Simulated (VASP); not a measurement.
**Born-charge calculation, with input and output: MgO (part 1 of 2)**

System: MgO (Fm-3m, 2 atoms in the cell).
Method: Kohn-Sham DFT of a periodic cell, LDA, VASP PAW LDA potentials, recommended, no spin polarisation (VASP 6.6.1).

The structure derives from an entry of the Crystallography Open Database.

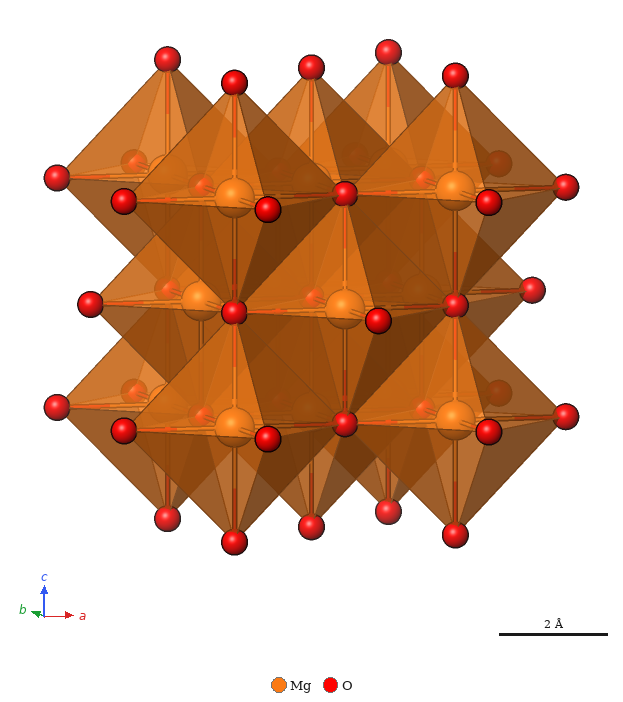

**Figure 1.** The structure (polyhedral view of the cell 4 times as large as that of the calculation, set on its symmetry axes, seen slightly off an axis; polyhedra are completed across the faces of the cell).

### INCAR
```
ALGO = Fast
EDIFF = 1E-8
ENCUT = 600
IBRION = 8
ISIF = 2
ISMEAR = 0
LASPH = T
LCHARG = F
LEPSILON = T
LREAL = F
LWAVE = F
NELM = 100
NSW = 1
PREC = Accurate
SIGMA = 0.02
```

### KPOINTS
```
k-points
0
Gamma
  10 10 10
```

### POSCAR
```
MgO
1.0
    0.0000000000      2.1437100000      2.1437100000
    2.1437100000      0.0000000000      2.1437100000
    2.1437100000      2.1437100000      0.0000000000
Mg O
1 1
Direct
    0.0000000000      0.0000000000      0.0000000000
    0.5000000000      0.5000000000      0.5000000000
```

Hardware: 1 thread of Intel Xeon (Granite Rapids), 64 GiB of memory available, shared host.

Command:
```bash
cat potpaw_LDA.64/Mg/POTCAR potpaw_LDA.64/O/POTCAR > POTCAR
mpirun -np 1 vasp_std > vasp.out
```

### OSZICAR
```
N       E                     dE             d eps       ncg     rms          rms(c)
DAV:   1     0.141782755132E+02    0.14178E+02   -0.51340E+03   888   0.991E+02
DAV:   2    -0.144830977805E+02   -0.28661E+02   -0.27177E+02   936   0.147E+02
DAV:   3    -0.149164717660E+02   -0.43337E+00   -0.43337E+00   944   0.207E+01
DAV:   4    -0.149170901373E+02   -0.61837E-03   -0.61837E-03  1008   0.773E-01
DAV:   5    -0.149170905480E+02   -0.41068E-06   -0.41068E-06   968   0.152E-02    0.699E+00
RMM:   6    -0.134190680189E+02    0.14980E+01   -0.36280E+00   752   0.159E+01    0.221E+00
RMM:   7    -0.133822036283E+02    0.36864E-01   -0.94610E-02   752   0.275E+00    0.138E+00
RMM:   8    -0.133608939036E+02    0.21310E-01   -0.61495E-02   752   0.321E+00    0.426E-01
RMM:   9    -0.133573724516E+02    0.35215E-02   -0.27559E-03   752   0.575E-01    0.239E-01
RMM:  10    -0.133564979838E+02    0.87447E-03   -0.38393E-03   752   0.531E-01    0.243E-02
[... 83 further cycles ...]
RMM:   2    -0.349940141112E+00   -0.42608E-03   -0.18287E-03  2593   0.416E-01    0.123E-01
RMM:   3    -0.351212270370E+00   -0.12721E-02   -0.36334E-04  2394   0.165E-01    0.666E-02
RMM:   4    -0.353149795542E+00   -0.19375E-02   -0.38208E-04  2317   0.172E-01    0.164E-02
RMM:   5    -0.353126870192E+00    0.22925E-04   -0.76568E-06  2645   0.271E-02    0.137E-03
RMM:   6    -0.353123955010E+00    0.29152E-05   -0.44440E-08  2781   0.241E-03    0.783E-04
RMM:   7    -0.353119827081E+00    0.41279E-05   -0.16721E-09  2674   0.460E-04    0.483E-05
RMM:   8    -0.353119770254E+00    0.56827E-07   -0.10466E-10  2753   0.687E-05    0.169E-05
RMM:   9    -0.353119803961E+00   -0.33707E-07   -0.75330E-11  2782   0.198E-05    0.305E-06
RMM:  10    -0.353119823529E+00   -0.19567E-07   -0.84510E-11  2388   0.613E-06    0.585E-07
RMM:  11    -0.353119827591E+00   -0.40623E-08   -0.12508E-10  1757   0.456E-06    0.506E-08
 Linear response finished
```

### Parts of OUTCAR
```
EDIFF = 1E-8
   ENCUT = 600
   IBRION = 8
   ISIF = 2
   ISMEAR = 0
   LASPH = T
   LEPSILON = T
   LREAL = F
   NELM = 100
   NSW = 1
   PREC = Accurate

 ion  position               nearest neighbor table
   1  0.000  0.000  0.000-   2 2.14   2 2.14   2 2.14   2 2.14   2 2.14   2 2.14
   2  0.500  0.500  0.500-   1 2.14   1 2.14   1 2.14   1 2.14   1 2.14   1 2.14

  LATTYP: Found a face centered cubic cell.
 ALAT       =     4.2874200000

  Lattice vectors:

 A1 = (   0.0000000000,   2.1437100000,   2.1437100000)
 A2 = (   2.1437100000,   0.0000000000,   2.1437100000)
 A3 = (   2.1437100000,   2.1437100000,   0.0000000000)

Analysis of symmetry for initial positions (statically):
=====================================================================
 Subroutine PRICEL returns:
 Original cell was already a primitive cell.

 Routine SETGRP: Setting up the symmetry group for a
 face centered cubic supercell.

 Subroutine GETGRP returns: Found 48 space group operations
 (whereof 48 operations were pure point group operations)
 out of a pool of 48 trial point group operations.

The static configuration has the point symmetry O_h .

Analysis of symmetry for dynamics (positions and initial velocities):
=====================================================================
 Subroutine PRICEL returns:
 Original cell was already a primitive cell.

 Routine SETGRP: Setting up the symmetry group for a
 face centered cubic supercell.

 Subroutine GETGRP returns: Found 48 space group operations
 (whereof 48 operations were pure point group operations)
 out of a pool of 48 trial point group operations.

The dynamic configuration has the point symmetry O_h .

 Subroutine INISYM returns: Found 48 space group operations
 (whereof 48 operations are pure point group operations),
 and found     1 'primitive' translations

----------------------------------------------------------------------------------------

                                     Primitive cell

  volume of cell :      19.7028

  direct lattice vectors                    reciprocal lattice vectors
     0.000000000  2.143710000  2.143710000    -0.233240504  0.233240504  0.233240504
     2.143710000  0.000000000  2.143710000     0.233240504 -0.233240504  0.233240504
     2.143710000  2.143710000  0.000000000     0.233240504  0.233240504 -0.233240504

  length of vectors
     3.031663756  3.031663756  3.031663756     0.403984403  0.403984403  0.403984403

  position of ions in fractional coordinates (direct lattice)
     0.000000000  0.000000000  0.000000000
     0.500000000  0.500000000  0.500000000

  ion indices of the primitive-cell ions
   primitive index   ion index
                 1           1
                 2           2

----------------------------------------------------------------------------------------

 KPOINTS: k-points

Automatic generation of k-mesh.
 Grid dimensions read from file:
 generate k-points for:   10   10   10

 Generating k-lattice:

  Cartesian coordinates                     Fractional coordinates (reciprocal lattice)
    -0.023324050  0.023324050  0.023324050     0.100000000  0.000000000  0.000000000
     0.023324050 -0.023324050  0.023324050     0.000000000  0.100000000  0.000000000
     0.023324050  0.023324050 -0.023324050     0.000000000  0.000000000  0.100000000

  Length of vectors
     0.040398440  0.040398440  0.040398440

  Shift w.r.t. Gamma in fractional coordinates (k-lattice)
     0.000000000  0.000000000  0.000000000

 Subroutine IBZKPT returns following result:
 ===========================================

 Found     47 irreducible k-points:

 Following reciprocal coordinates:
            Coordinates               Weight
  0.000000  0.000000  0.000000      1.000000
  0.100000  0.000000  0.000000      8.000000
  0.200000  0.000000  0.000000      8.000000
  0.300000  0.000000  0.000000      8.000000
  0.400000  0.000000  0.000000      8.000000
  0.500000  0.000000  0.000000      4.000000
  0.100000  0.100000  0.000000      6.000000
  0.200000  0.100000  0.000000     24.000000
  0.300000  0.100000  0.000000     24.000000
  0.400000  0.100000  0.000000     24.000000
  0.500000  0.100000  0.000000     24.000000
 -0.400000  0.100000  0.000000     24.000000
 -0.300000  0.100000  0.000000     24.000000
 -0.200000  0.100000  0.000000     24.000000
 -0.100000  0.100000  0.000000     12.000000
  0.200000  0.200000  0.000000      6.000000
  0.300000  0.200000  0.000000     24.000000
  0.400000  0.200000  0.000000     24.000000
  0.500000  0.200000  0.000000     24.000000
 -0.400000  0.200000  0.000000     24.000000
 -0.300000  0.200000  0.000000     24.000000
 -0.200000  0.200000  0.000000     12.000000
  0.300000  0.300000  0.000000      6.000000
  0.400000  0.300000  0.000000     24.000000
 [... further k-points ...]
   k-points           NKPTS =     47   k-points in BZ     NKDIM =     47   number of bands    NBANDS=      8
   number of dos      NEDOS =    301   number of ions     NIONS =      2
   total plane-waves  NPLWV =  13824
   dimension x,y,z NGX =    24 NGY =   24 NGZ =   24
   dimension x,y,z NGXF=    48 NGYF=   48 NGZF=   48
   ions per type =               1   1
   NGX,Y,Z   is equivalent  to a cutoff of  13.16, 13.16, 13.16 a.u.
   NGXF,Y,Z  is equivalent  to a cutoff of  26.32, 26.32, 26.32 a.u.
 SYSTEM =  unknown system
   PREC   = accura    normal or accurate (medium, high low for compatibility)
   ISTART =      0    job   : 0-new  1-cont  2-samecut
   ICHARG =      2    charge: 1-file 2-atom 10-const
   ISPIN  =      1    spin polarized calculation?
   LNONCOLLINEAR =      F non collinear calculations
   LSORBIT =      F    spin-orbit coupling
   LASPH  =      T    aspherical Exc in radial PAW
   ENCUT  =  600.0 eV  44.10 Ry    6.64 a.u.   6.05  6.05  6.05*2*pi/ulx,y,z
   NELM   =    100;   NELMIN=  2; NELMDL= -5     # of ELM steps
   EDIFF  = 0.1E-07   stopping-criterion for ELM
   LREAL  =      F    real-space projection
   EDIFFG = 0.1E-06   stopping-criterion for IOM
   NSW    =      1    number of steps for IOM
   IBRION =      8    ionic relax: 0-MD 1-quasi-New 2-CG
   NFREE  =      0    steps in history (QN), initial steepest desc. (CG)
   ISIF   =      2    stress and relaxation
   ISYM   =      2    0-nonsym 1-usesym 2-fastsym
   POTIM  = 0.5000    time-step for ionic-motion
   TEBEG  =    0.0;   TEEND  =   0.0 temperature during run
   PSTRESS=    0.0 pullay stress
   NELECT =       8.0000    total number of electrons
   NUPDOWN=      -1.0000    fix difference up-down
   EMIN   =  10.00;   EMAX   =-10.00  energy-range for DOS
   EFERMI =   0.00;   METHOD = LEGACY
   ISMEAR =     0;   SIGMA  =   0.02  broadening in eV -4-tet -1-fermi 0-gaus
   EFERMI_NEDOS =   21; number of points for ismear=-14 and -15
   IALGO  =     68    algorithm
   IMIX   =      4    mixing-type and parameters
     AMIX     =   0.40;   BMIX     =  1.00
     AMIX_MAG =   1.60;   BMIX_MAG =  1.00
  volume/ion in A,a.u.               =       9.85        66.48
  Fermi-wavevector in a.u.,A,eV,Ry     =   1.212259  2.290838 19.994743  1.469572
  Thomas-Fermi vector in A             =   2.347749
   LORBIT       =      0    0 simple, 1 ext, 2 COOP (PROOUT), +10 PAW based schemes
   GGA     = CA    functional components
   LHFCALC =     F    Hartree Fock is set to
   AEXX    =    0.0000 exact exchange contribution
   IVDW    =     0    specifies the selected vdW correction
   LEPSILON=     T    determine dielectric tensor
   LRPA    =     F    only Hartree local field effects (RPA)
 non-spin polarized calculation
 RMM-DIIS sequential band-by-band and
 Gauss-broadening in eV      SIGMA  =   0.02
  energy-cutoff  :      600.00
  volume of cell :       19.70
 maximum number of plane-waves:       678
   NGX = 13   NGY = 13   NGZ = 13

--------------------------------------- Ionic step        1  -------------------------------------------

 number of electron       8.0000000 magnetization

 E-fermi :   2.5694     XC(G=0): -11.3374     alpha+bet :-12.4760

 val. band max:        2.4864045023   @ k =   0.0000   0.0000   0.0000
 cond. band min:       6.6429885254   @ k =   0.0000   0.0000   0.0000
 fundamental gap:      4.1565840231
 Fermi energy:         2.5694019379

 k-point     1 :       0.0000    0.0000    0.0000
  band No.  band energies     occupation
      1     -14.2450      2.00000
      2       2.4864      2.00000
      3       2.4864      2.00000
      4       2.4864      2.00000
      5       6.6430      0.00000
      6      17.7237      0.00000
      7      17.7237      0.00000
      8      17.7237      0.00000

 k-point     2 :       0.1000    0.0000    0.0000
  band No.  band energies     occupation
      1     -14.1446      2.00000
      2       1.8351      2.00000
      3       2.4237      2.00000
      4       2.4237      2.00000
      5       7.2747      0.00000
      6      16.5114      0.00000
      7      17.9421      0.00000
      8      17.9421      0.00000

 k-point     3 :       0.2000    0.0000    0.0000
  band No.  band energies     occupation
      1     -13.8686      2.00000
      2       0.5493      2.00000
      3       2.2646      2.00000
      4       2.2646      2.00000
      5       8.4572      0.00000
      6      15.0011      0.00000
      7      18.3482      0.00000
      8      18.3482      0.00000

 k-point     4 :       0.3000    0.0000    0.0000
  band No.  band energies     occupation
      1     -13.4964      2.00000
      2      -0.7194      2.00000
      3       2.0774      2.00000
      4       2.0774      2.00000
      5       9.4097      0.00000
      6      14.2316      0.00000
      7      18.3487      0.00000
      8      18.3487      0.00000
```

Time and hardware: the VASP run behind this (2 atoms in its input) took 38 s of wall time on one MPI rank of Intel Xeon 6975P-C (Granite Rapids). The machine was shared with other jobs.
